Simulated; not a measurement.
# Atomic motion in the optical modes of Ti

Titanium (Ti) in the hexagonal space group P6/mmm. The arrows show how the atoms move in one of the vibrations at the zone centre; half a period later all arrows turn round. Modes computed with PBEsol by linear response (a plane-wave cutoff of 420 eV and 12 × 12 × 18 k-points), at the computed lattice constants.

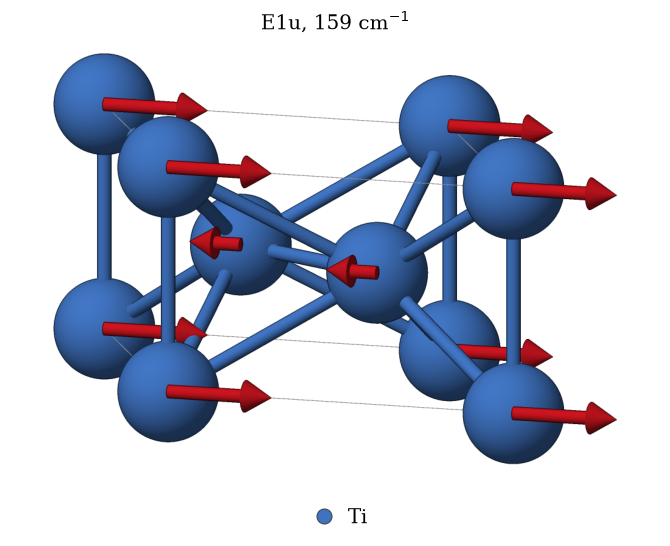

The E1u mode at 159 cm⁻¹ is twofold, so the motion can also point elsewhere.

This is not the usual form of Ti, which has the space group P6₃/mmc.

Run time: 57 s on 4 threads of Arm Neoverse V2, shared host (DFPT phonons, PBEsol, Ti, 3 atoms, k-mesh 12×12×18, cutoff 420 eV).
